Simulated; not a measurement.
# SiNH₄ (quartet): one geometry, many settings at distance Si1–H5 along a hydrogen transfer = 2.167 Å

What do other methods and options give for SiNH₄ (quartet) at this geometry, and how long do they take?

The runs use an electronic-structure code, Gaussian basis; the settings change from run to run.

11 further runs of the same task are left out: 1 for a mislabelled method, 8 that didn't finish, 2 set aside as unsound or not needed.

### 1 What is computed

The geometry derives from fragments relaxed apart (PBE0/def2-TZVP) and kept rigid, so it is no stationary point. A hydrogen atom is moved between rigid fragments.

6 atoms, charge 0, spin multiplicity 4.

Atoms are counted from 1 here; the program's logs count them from 0.

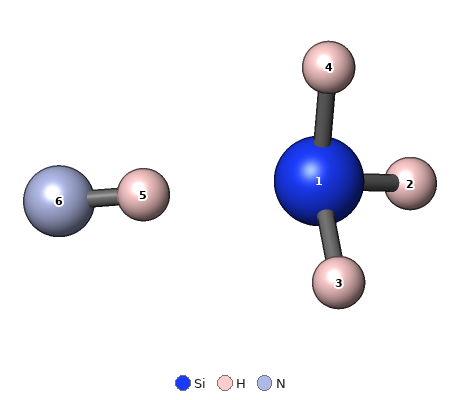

The geometry (silicon blue, hydrogen pink, nitrogen light blue); atoms are numbered from 1 in the order of the file.

### 2 CCSD(T) on ROHF/cc-pVDZ

File in.yaml:

```yaml
crystal:
  periodic: [false, false, false]
  atoms:
    - {symbol: Si, position_ang: [-0.988798, 0.000000, 0.000000]}
    - {symbol: H, position_ang: [-1.483670, 1.399708, 0.000000]}
    - {symbol: H, position_ang: [-1.483670, -0.699854, 1.212183]}
    - {symbol: H, position_ang: [-1.483670, -0.699854, -1.212183]}
    - {symbol: H, position_ang: [1.178202, 0.000000, 0.000000]}
    - {symbol: N, position_ang: [2.218202, 0.000000, 0.000000]}
basis:
  gaussian: {orbitals: cc-pVDZ}
magnetization: {spin_polarized: false, initial_magnetization: 3}
correlation: {method: ccsd_t, electrons: all}
accuracy: high
scf: {lower_state_search: light}
```

Launch:

```sh
dft run in.yaml --threads 1 --pin off --events-out ev --progress --plain --max-ram 2393MiB
```

What it wrote:

```text
Functional definition: HF
  name "HF"
  cite "Fock, Z. Phys. 61, 126 (1930) doi:10.1007/BF01340294"
  parent pbe
  exchange = exact_x
  correlation = 0
1119 factors; integrals over basis functions are off by at most 3.7e-9 eV
mean field evaluation 1: about -9402.3849 eV, gradient 1.2e1 eV
mean field evaluation 2: about -9402.4121 eV, gradient 1.2e1 eV
mean field evaluation 4: about -9403.4113 eV, gradient 1.4e0 eV
mean field evaluation 8: about -9403.4379 eV, gradient 4.0e-2 eV
mean field evaluation 16: about -9402.3849 eV, gradient 1.2e1 eV
mean field -9403.43791339 eV, -345.5699694379 hartree, gradient 2.6e-8 eV, S^2 3.750000; 0 other end points of the search recorded, 0 dependent functions left out
mean field evaluation 32: about -9403.7065 eV, gradient 2.2e-3 eV
reference -9403.43791339 eV, -345.5699694379 hartree; 14, 11 occupied and 38, 41 virtual orbitals, 1119 factors
second order -5.86415428 eV of doubles, -0.15603425 eV of singles
cycle   1  -6.93988505 eV  change   -9.2e-1 eV  update   6.6e-2
cycle   2  -7.24851361 eV  change   -3.1e-1 eV  update   2.4e-2
cycle   3  -7.26756376 eV  change   -1.9e-2 eV  update   9.1e-3
cycle   4  -7.26456596 eV  change    3.0e-3 eV  update   3.7e-3
cycle   5  -7.26458321 eV  change   -1.7e-5 eV  update   1.5e-3
cycle   6  -7.26452085 eV  change    6.2e-5 eV  update   5.0e-4
cycle   7  -7.26460003 eV  change   -7.9e-5 eV  update   2.0e-4
cycle   8  -7.26467224 eV  change   -7.2e-5 eV  update   6.3e-5
cycle   9  -7.26466912 eV  change    3.1e-6 eV  update   2.3e-5
cycle  10  -7.26466036 eV  change    8.8e-6 eV  update   9.0e-6
cycle  11  -7.26465961 eV  change    7.5e-7 eV  update   3.7e-6
cycle  12  -7.26465860 eV  change    1.0e-6 eV  update   1.3e-6
cycle  13  -7.26465909 eV  change   -4.9e-7 eV  update   4.5e-7
cycle  14  -7.26465884 eV  change    2.5e-7 eV  update   1.7e-7
cycle  15  -7.26465878 eV  change    6.2e-8 eV  update   6.4e-8
cycle  16  -7.26465879 eV  change   -9.7e-9 eV  update   2.6e-8
cycle  17  -7.26465878 eV  change    2.0e-9 eV  update   1.6e-8
cycle  18  -7.26465871 eV  change    7.3e-8 eV  update   7.1e-8
cycle  19  -7.26465871 eV  change   -3.7e-9 eV  update   2.0e-8
cycle  20  -7.26465872 eV  change   -5.3e-9 eV  update   5.7e-9
cycle  21  -7.26465872 eV  change   -1.9e-9 eV  update   2.3e-9
perturbative correction -0.12653718 eV, -0.0046501557 hartree
Total energy: -9410.82910929 eV, -345.8415908774 hartree
```

Run time: 6 s. Hardware: 1 thread of INTEL XEON PLATINUM 8581C at 2.30GHz, shared host; peak memory 0.32 GiB.

From the report: correlation -7.3912 eV; T1 0.015; largest double amplitude 0.03.

### 3 CCSD on UHF/cc-pVDZ

in.yaml: that of step 2 with these lines changed.

```diff
@@ -11,5 +11,5 @@
   gaussian: {orbitals: cc-pVDZ}
-magnetization: {spin_polarized: false, initial_magnetization: 3}
-correlation: {method: ccsd_t, electrons: all}
-accuracy: high
-scf: {lower_state_search: light}
+magnetization: {spin_polarized: true, initial_magnetization: 3}
+hamiltonian: {pseudopotentials: {relativity: none}}
+correlation: {method: ccsd, electrons: all}
+output: {forces: true}
```

Launched as before.

What it wrote:

```text
Functional definition: HF
  name "HF"
  cite "Fock, Z. Phys. 61, 126 (1930) doi:10.1007/BF01340294"
  parent pbe
  exchange = exact_x
  correlation = 0
491 factors; integrals over basis functions are off by at most 1.6e-3 eV
mean field evaluation 1: about -9402.5213 eV, gradient 1.0e1 eV
mean field evaluation 2: about -9402.5560 eV, gradient 1.0e1 eV
mean field evaluation 4: about -9403.6881 eV, gradient 9.6e-1 eV
mean field evaluation 8: about -9403.7065 eV, gradient 2.4e-4 eV
mean field evaluation 16: about -9403.6324 eV, gradient 9.4e-1 eV
mean field -9403.70648691 eV, -345.5798393328 hartree, gradient 1.8e-6 eV, S^2 3.773561; 0 other end points of the search recorded, 0 dependent functions left out
reference -9403.70648691 eV, -345.5798393328 hartree; 14, 11 occupied and 38, 41 virtual orbitals, 491 factors
second order -5.75461481 eV of doubles, -0.00000000 eV of singles
cycle   1  -6.66136816 eV  change   -9.1e-1 eV  update   6.6e-2
cycle   2  -6.97904117 eV  change   -3.2e-1 eV  update   2.4e-2
cycle   3  -7.00085554 eV  change   -2.2e-2 eV  update   8.3e-3
cycle   4  -6.99876585 eV  change    2.1e-3 eV  update   3.1e-3
cycle   5  -6.99896853 eV  change   -2.0e-4 eV  update   1.2e-3
cycle   6  -6.99892934 eV  change    3.9e-5 eV  update   4.2e-4
cycle   7  -6.99894715 eV  change   -1.8e-5 eV  update   1.7e-4
cycle   8  -6.99900654 eV  change   -5.9e-5 eV  update   5.6e-5
cycle   9  -6.99900391 eV  change    2.6e-6 eV  update   2.0e-5
cycle  10  -6.99899449 eV  change    9.4e-6 eV  update   7.0e-6
cycle  11  -6.99899377 eV  change    7.2e-7 eV  update   3.1e-6
cycle  12  -6.99899251 eV  change    1.3e-6 eV  update   1.2e-6
the calculation of the forces begins
Total energy: -9410.70547942 eV, -345.8370475634 hartree
Atom 0 at    -0.988798     0.000000     0.000000 Å, force    -0.743671    -0.000004     0.000000 eV/Å
Atom 1 at    -1.483670     1.399708     0.000000 Å, force     0.062813     0.174238     0.000000 eV/Å
Atom 2 at    -1.483670    -0.699854     1.212183 Å, force     0.062814    -0.087117     0.150890 eV/Å
Atom 3 at    -1.483670    -0.699854    -1.212183 Å, force     0.062814    -0.087117    -0.150890 eV/Å
Atom 4 at     1.178202     0.000000     0.000000 Å, force    -0.942832     0.000000    -0.000000 eV/Å
Atom 5 at     2.218202     0.000000     0.000000 Å, force     1.498061     0.000000     0.000000 eV/Å
Dipole moment:    -0.265387     0.000000    -0.000000 e Å
```

It took 7 s on 1 thread of INTEL XEON PLATINUM 8581C at 2.30GHz, shared host; peak memory 0.28 GiB.

From the report: ⟨S²⟩ of the determinant 3.774 (pure quartet: 3.75); correlation -6.9990 eV; T1 0.010; largest double amplitude 0.03.

### 4 CCSDTQ on ROHF/STO-3G

in.yaml: that of step 3 with these lines changed.

```diff
@@ -10,6 +10,5 @@
 basis:
-  gaussian: {orbitals: cc-pVDZ}
-magnetization: {spin_polarized: true, initial_magnetization: 3}
-hamiltonian: {pseudopotentials: {relativity: none}}
-correlation: {method: ccsd, electrons: all}
-output: {forces: true}
+  gaussian: {orbitals: STO-3G}
+magnetization: {spin_polarized: false, initial_magnetization: 3}
+correlation: {method: ccsdtq, electrons: valence}
+scf: {omitted_lower_state_checks: [cluster_reference]}
```

Launched as before.

What it wrote:

```text
Functional definition: HF
  name "HF"
  cite "Fock, Z. Phys. 61, 126 (1930) doi:10.1007/BF01340294"
  parent pbe
  exchange = exact_x
  correlation = 0
these checks for a lower state are left out or cut short: cluster_reference
294 factors; integrals over basis functions are off by at most 4.0e-8 eV
mean field evaluation 1: about -9292.9465 eV, gradient 7.9e0 eV
mean field evaluation 2: about -9292.9649 eV, gradient 7.9e0 eV
mean field evaluation 4: about -9293.4120 eV, gradient 4.2e-1 eV
mean field evaluation 8: about -9293.4136 eV, gradient 5.1e-6 eV
mean field -9293.41361621 eV, -341.5266510937 hartree, gradient 8.4e-7 eV, S^2 3.750000; 0 other end points of the search recorded, 0 dependent functions left out
6 core orbitals not correlated: weight in the atoms' cores, before any rotation towards them, 1.000 or more for the frozen orbitals, at most 0.000 for the correlated occupied ones
reference -9293.41361621 eV, -341.5266510937 hartree; 8, 5 occupied and 4, 7 virtual orbitals, 294 factors
second order -1.38493362 eV of doubles, -0.08423376 eV of singles
cycle   1  -1.97426171 eV  change   -5.0e-1 eV  update   6.0e-2
cycle   2  -2.28134647 eV  change   -3.1e-1 eV  update   2.6e-2
cycle   3  -2.29156126 eV  change   -1.0e-2 eV  update   6.1e-3
cycle   4  -2.29486332 eV  change   -3.3e-3 eV  update   1.9e-3
cycle   5  -2.29517323 eV  change   -3.1e-4 eV  update   8.0e-4
cycle   6  -2.29492242 eV  change    2.5e-4 eV  update   3.0e-4
cycle   7  -2.29494376 eV  change   -2.1e-5 eV  update   1.0e-4
cycle   8  -2.29500173 eV  change   -5.8e-5 eV  update   3.4e-5
cycle   9  -2.29499143 eV  change    1.0e-5 eV  update   2.2e-5
cycle  10  -2.29498766 eV  change    3.8e-6 eV  update   1.6e-5
cycle  11  -2.29498550 eV  change    2.2e-6 eV  update   6.6e-6
cycle  12  -2.29498536 eV  change    1.4e-7 eV  update   2.5e-6
cycle  13  -2.29498633 eV  change   -9.7e-7 eV  update   1.1e-6
Total energy: -9295.70860254 eV, -341.6109902857 hartree
Checks for a lower state left out: cluster_reference
```

It took 33 s on 1 thread of INTEL XEON PLATINUM 8581C at 2.30GHz, shared host; peak memory 0.52 GiB.

From the report: correlation -2.2950 eV; T1 0.016; largest double amplitude 0.07.

### 5 CCSDT on ROHF/6-31G*

in.yaml: that of step 4 with these lines changed.

```diff
@@ -10,5 +10,6 @@
 basis:
-  gaussian: {orbitals: STO-3G}
+  gaussian: {orbitals: "6-31G*", fitting: {mean_field: def2-universal-jkfit}}
 magnetization: {spin_polarized: false, initial_magnetization: 3}
-correlation: {method: ccsdtq, electrons: valence}
-scf: {omitted_lower_state_checks: [cluster_reference]}
+hamiltonian: {pseudopotentials: {relativity: none}}
+correlation: {method: ccsdt, electrons: valence}
+output: {forces: true}
```

Launched as before.

What it wrote:

```text
Functional definition: HF
  name "HF"
  cite "Fock, Z. Phys. 61, 126 (1930) doi:10.1007/BF01340294"
  parent pbe
  exchange = exact_x
  correlation = 0
277 factors; integrals over basis functions are off by at most 8.1e-2 eV
mean field evaluation 1: about -9401.7358 eV, gradient 1.2e1 eV
mean field evaluation 2: about -9402.6138 eV, gradient 4.3e0 eV
mean field evaluation 4: about -9402.7255 eV, gradient 4.6e-1 eV
mean field evaluation 8: about -9401.7359 eV, gradient 1.2e1 eV
mean field -9402.72789567 eV, -345.5438767679 hartree, gradient 1.5e-6 eV, S^2 3.750000; 0 other end points of the search recorded, 0 dependent functions left out
mean field evaluation 16: about -9402.9831 eV, gradient 9.8e-1 eV
6 core orbitals not correlated: weight in the atoms' cores, before any rotation towards them, 1.000 or more for the frozen orbitals, at most 0.000 for the correlated occupied ones
reference -9402.72789567 eV, -345.5438767679 hartree; 8, 5 occupied and 28, 31 virtual orbitals, 277 factors
second order -4.76984793 eV of doubles, -0.15586055 eV of singles
cycle   1  -5.74114820 eV  change   -8.1e-1 eV  update   7.0e-2
cycle   2  -6.14218684 eV  change   -4.0e-1 eV  update   3.0e-2
cycle   3  -6.18549605 eV  change   -4.3e-2 eV  update   1.3e-2
cycle   4  -6.18682636 eV  change   -1.3e-3 eV  update   5.5e-3
cycle   5  -6.18624332 eV  change    5.8e-4 eV  update   2.2e-3
cycle   6  -6.18594365 eV  change    3.0e-4 eV  update   1.1e-3
cycle   7  -6.18597465 eV  change   -3.1e-5 eV  update   4.7e-4
cycle   8  -6.18628834 eV  change   -3.1e-4 eV  update   2.1e-4
cycle   9  -6.18635093 eV  change   -6.3e-5 eV  update   8.4e-5
cycle  10  -6.18630711 eV  change    4.4e-5 eV  update   4.0e-5
cycle  11  -6.18628600 eV  change    2.1e-5 eV  update   2.1e-5
cycle  12  -6.18629167 eV  change   -5.7e-6 eV  update   1.0e-5
cycle  13  -6.18629654 eV  change   -4.9e-6 eV  update   6.0e-6
cycle  14  -6.18630175 eV  change   -5.2e-6 eV  update   3.1e-6
cycle  15  -6.18630282 eV  change   -1.1e-6 eV  update   1.2e-6
the calculation of the forces begins
Total energy: -9408.91419848 eV, -345.7712192032 hartree
Atom 0 at    -0.988798     0.000000     0.000000 Å, force    -0.769271    -0.000004    -0.000000 eV/Å
Atom 1 at    -1.483670     1.399708     0.000000 Å, force     0.040028     0.207936     0.000000 eV/Å
Atom 2 at    -1.483670    -0.699854     1.212183 Å, force     0.040029    -0.103966     0.180074 eV/Å
Atom 3 at    -1.483670    -0.699854    -1.212183 Å, force     0.040029    -0.103966    -0.180074 eV/Å
Atom 4 at     1.178202     0.000000     0.000000 Å, force    -0.757310     0.000000     0.000000 eV/Å
Atom 5 at     2.218202     0.000000     0.000000 Å, force     1.406494    -0.000000    -0.000000 eV/Å
Dipole moment:    -0.325425     0.000000     0.000000 e Å
```

It took 70 s on 1 thread of INTEL XEON PLATINUM 8581C at 2.30GHz, shared host; peak memory 1.4 GiB.

From the report: correlation -6.1863 eV; T1 0.021; largest double amplitude 0.03.

### 6 All runs side by side

| level | correlated | functions | energy (eV) | time |
| --- | --- | --- | --- | --- |
| CCSD(T) on ROHF/cc-pVDZ | all | 52 | -9410.8291 | 6 s |
| CCSD on UHF/cc-pVDZ | all | 52 | -9410.7055 | 7 s |
| CCSDTQ on ROHF/STO-3G | valence | 18 | -9295.7086 | 33 s |
| CCSDT on ROHF/6-31G* | valence | 42 | -9408.9142 | 70 s |

### 7 Results

| quantity | value |
| --- | --- |
| runs | 4 |
| quickest | CCSD(T) on ROHF/cc-pVDZ, 6 s |
| slowest | CCSDT on ROHF/6-31G*, 70 s |

**Reading.** Total energies in different bases, with other cores or another treatment of relativity can't be set against each other. CCSDT on ROHF/6-31G* took 12 times as long as CCSD(T) on ROHF/cc-pVDZ; the jobs differ in more than the method.

Hardware for the timed runs behind this: one thread of Intel Xeon Platinum 8581C. The machines were shared, and the program was a development build.
